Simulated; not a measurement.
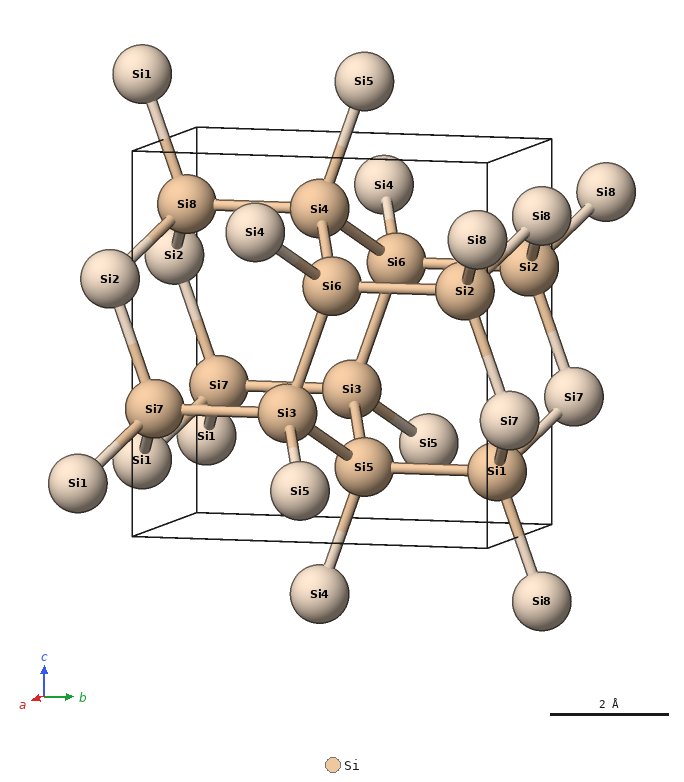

The structure (ball-and-stick view of the cell of the calculation, seen slightly off an axis; neighbours outside the cell are drawn fainter; atoms are numbered from 1 in the order of the input). Near neighbours in the crystal (not all of them lie inside the picture): Si has 4 Si at 2.33 to 2.35 Å.

**Si: single-point calculation**

The run: single-point calculation of Si (8 atoms in the cell). Method and program: DFT LDA, scalar-relativistic, plane waves, PAW, no spin polarisation.

The structure derives from a Materials Project entry. It belongs to a series of runs on one base structure; here: band edges sought over the zone. Figures and captions count atoms from 1; the log counts them from 0 in places.

Log:
```
Engine: dft, x86_64-unknown-linux-gnu
Pseudopotentials: kind: paw
Pseudopotential: Si, paw, valence charge 4, recommended cutoff 420 eV (normal), Si.paw
Functional definition: SPW92
  exchange = slater_x
  correlation = pw_c
Crystal: 8 atoms, lattice volume = 157.460 Å³
Basis set: ecut = 420 eV, 3087 PW (Γ)
Bands: 24, of which v1, the nominal top of the filled ones, is band 16 counted from 1 (15 counted from 0)
Symmetry: 16 space group operations
Space group: P63/mmc (ITA 194), of the structure as read, at distance tolerance 5.4e-5 Å
k-points: 80 of 288
Non-local potential: Si, projectors of the file, l = 0: 2, l = 1: 2, l = 2: 2
PAW form: soft (Blöchl's): semilocal exchange-correlation on the pseudo side does not see the compensation charge
PAW frozen core: Si, regenerated for the run's functional, and the local potential with it (the file was generated under x = pbe(κ = 0.804, μ = 0.2195149727645171), c = pbe(β = 0.06672455060314922))
PAW one-centre angular grid: Si, 110 points (default); XC on 64 Gauss nodes
Initial density: read from a saved state, or passed on in memory by an earlier SCF of this step, an earlier step, the calling program or the single point that the run made first
Initial wavefunctions: pseudopotential atomic-orbital guess
Functional: x = slater, c = lda
iter 1 solved again at ethr=4.72e-8 eV; its pass at ethr=3.10e-3 eV (dr2=1.51e-5 eV) is discarded
SCF iter   1: F=—  HF=-4869.104748 eV  |F-HF|=—  |Δ(HF+E_count)|=         —  Δρ=1.99e-7  dr2=1.11e-10  ethr=4.72e-8  ⟨swp⟩=3.5  Hψ=16839  notcnv=0
eigensolver tolerance schedule: the retry pair's looser diagonalisation over-reported the residual by 136242.99 of it (diagonalisation noise at an unbounded share of the residual, at the tolerance the schedule requests for it); recorded, not acted on — ethr = c·dr2/N_el stays at c = 1.0e-1
preconditioner: auto → Resta (q_TF=auto, 2.092 Å⁻¹)  ε∞=5.5  [insulator: Δε(μ)=0.271 eV  Ē_g=7.858 eV  σ=0.100 eV  W_gap=0.94  n_scr=22 (ndim 8)  ℏωp=16.7 eV  f_vac=0.000  D(μ)=0.03/eV (n_scr^D=0)  ε∞_Penn≈5.5]
SCF iter   2: F=-4869.104748 eV  HF=-4869.104748 eV  |F-HF|=4.55e-12  |Δ(HF+E_count)|=   1.99e-8  Δρ=6.85e-8  dr2=8.56e-12  ethr=1.00e-12  ⟨swp⟩=7.1  Hψ=8413  notcnv=0
SCF 1 converged in 2 iterations: F = -4869.104748 eV  dr2 = 8.56e-12
  greatest PAW one-centre occupation: 0.641 electrons in one spin orbital (limit 2), on the Si atom at site 7 (counted from 0), in its partial waves of l = 0
NSCF: frozen V_eff on 64 k-points
NSCF: frozen V_eff on 64 k-points
NSCF: frozen V_eff on 64 k-points
NSCF: frozen V_eff on 64 k-points
NSCF: frozen V_eff on 30 k-points
NSCF: frozen V_eff on 15 k-points
NSCF: frozen V_eff on 14 k-points
NSCF: frozen V_eff on 14 k-points
NSCF: frozen V_eff on 14 k-points
NSCF: frozen V_eff on 7 k-points
NSCF: frozen V_eff on 3 k-points
SCF converged after 2 iterations
Free energy (F): -4869.104748 eV
Harris-Foulkes:  -4869.104748 eV  (|F-HF|=4.55e-12)
Internal energy: -4869.104590 eV  (E = F + TS)
E sigma→0 (E₀):  -4869.104669 eV
Entropy (-TS):   -0.000158 eV (-0.020 meV/atom)
Fermi energy:    6.622797 eV
--- Per-component energies (eV) ---
  E_band       = 35.432654
  E_kinetic    = 326.038379
  E_local      = -225.562092  (includes V_loc(G=0)·N_el)
  E_nonlocal   = 216.993344
  E_hartree    = 59.828743
  E_xc         = -439.491511
  E_vxc        = -378.372234  (∫ρ·V_xc dr)
  E_paw        = -3889.476526  (= ΣΔE_a)
  E_vpaw       = -23.322252  (= ΣTr[D̂ρ^β])
  E_aug_tail   = 0.000043  (compensation charges beyond the density's cutoff)
  E_ewald      = -918.109617
  E_core_change = 0.674646  (= ΣΔE_core)
  E_smearing   = -0.000158  (= −TS)
  E_closure    = -0.000000  (closes the sum)
  Σ components = -4869.104748   (vs F -4869.104748, Δ=0.00e0)
--- Forces (eV/Å), atoms counted from 1 ---
  atom   1  Si     0.00066412     0.00038343     0.00027935
  atom   2  Si     0.00066412     0.00038343     0.00027935
  atom   3  Si    -0.00066412    -0.00038343     0.00027935
  atom   4  Si    -0.00066412    -0.00038343     0.00027935
  atom   5  Si     0.00066412     0.00038343    -0.00027935
  atom   6  Si     0.00066412     0.00038343    -0.00027935
  atom   7  Si    -0.00066412    -0.00038343    -0.00027935
  atom   8  Si    -0.00066412    -0.00038343    -0.00027935
  max |Σ_I F_I| component: 3.48e-17 eV/Å
--- Stress (GPa, compression-positive) ---
       -0.000980      -0.022501      -0.000000
       -0.022501       0.025002      -0.000000
        0.000000       0.000000       0.011782
  P = ⅓ Tr σ = 0.0119 GPa (0.119 kbar)
--- Band table (eV; the first three rows and the last of 80) ---
  k-point 0: bands = ["-5.8661", "-3.6270", "-3.5279", "-2.0545", "-1.1998", "-0.8605", "0.4433", "1.7113", "3.3775", "3.3978", "4.9506", "4.9507", "5.0289", "6.1275", "6.4941", "6.4942", "6.7653", "7.4806", "8.4489", "8.4491", "8.7813", "8.7937", "9.3666", "9.5516"]
  k-point 1: bands = ["-5.7836", "-3.9945", "-3.4440", "-1.6216", "-1.5962", "-0.8133", "0.9856", "1.5491", "3.4480", "3.7106", "4.2407", "4.7751", "5.0965", "5.8683", "6.0050", "6.3383", "6.8545", "7.9101", "8.6157", "8.7102", "8.8633", "8.8724", "9.4226", "9.5902"]
  k-point 2: bands = ["-5.5382", "-4.6011", "-3.1939", "-2.2314", "-0.9398", "-0.6978", "1.4481", "2.0530", "3.0232", "3.6548", "4.3605", "4.3878", "4.6305", "5.2942", "5.6357", "5.9846", "7.0978", "7.7537", "9.1031", "9.1048", "9.2629", "9.6165", "9.6693", "9.7501"]
  k-point 79: bands = ["-2.9181", "-2.9181", "-2.9181", "-2.9181", "-0.8764", "-0.8764", "-0.8764", "-0.8764", "3.9877", "3.9877", "3.9877", "3.9877", "4.0238", "4.0238", "4.0238", "4.0238", "7.2965", "7.2965", "7.2965", "7.2965", "8.0475", "8.0475", "8.0475", "8.0475"]
```

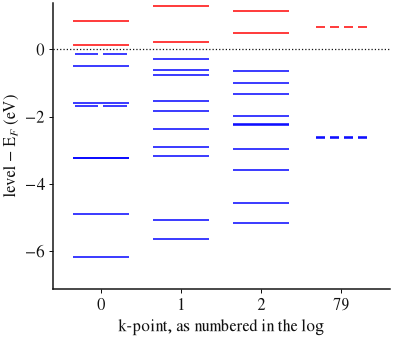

Kohn–Sham levels near the Fermi level (dotted) at the few k-points that the log prints; levels within 0.02 eV of each other stand side by side. Among these points the highest filled and lowest empty levels are 0.27 eV apart, which is the gap on the mesh.

This output came from the following input.

Input file:
```yaml
crystal:
  lattice:
    - [1.9009877657, -3.2926073947, 0.0]
    - [0.0, 0.0, -6.2891200333]
    - [5.702963297, 3.2926073948, 0.0]
  atoms:
    - { symbol: Si, position: [0.5, 0.9369667105, 0.1666666667] }
    - { symbol: Si, position: [0.0, 0.9369667105, 0.6666666667] }
    - { symbol: Si, position: [0.0, 0.4369667105, 0.3333333333] }
    - { symbol: Si, position: [0.5, 0.4369667105, 0.8333333333] }
    - { symbol: Si, position: [0.5, 0.5630332895, 0.1666666667] }
    - { symbol: Si, position: [0.0, 0.5630332895, 0.6666666667] }
    - { symbol: Si, position: [0.0, 0.0630332895, 0.3333333333] }
    - { symbol: Si, position: [0.5, 0.0630332895, 0.8333333333] }
basis:
  ecutwfc: 420
kpoints:
  mp_grid: { grid: [8, 6, 6] }
  band_path: { path: [VBM, CBM], npoints: 2 }
hamiltonian:
  xc: lda
scf:
  occupations: { method: gaussian, width: 0.1 }
output:
  forces: true
  stress: true
  eigenvalues: true
checkpoint:
  read: start.run
  write: ck
  compress: false
  write_wavefunctions: false
  write_every: 100000
```

Launch command:
```bash
dft run input.yaml --threads 1 --pin off --max-ram 2560MiB --backend cpu --events-out ev --progress --plain --runs-dir out
```

Key numbers:

```csv
quantity,value
outcome,converged
space group (tolerance 0.01 Å),P6₃/mmc (194)
electrons treated,32
free energy,−4869.1047 eV
Fermi energy,6.623 eV
gap on the k-point mesh,0.27 eV
gap on the band path,0.27 eV
pressure,0.01 GPa
largest force (length of the vector),0.001 eV/Å
hardware,"1 thread of Intel Xeon @ 2.50GHz (Skylake/Cascade Lake), 189 GiB of memory available, shared host"
wall time,93 s
peak memory,0.51 GiB
```
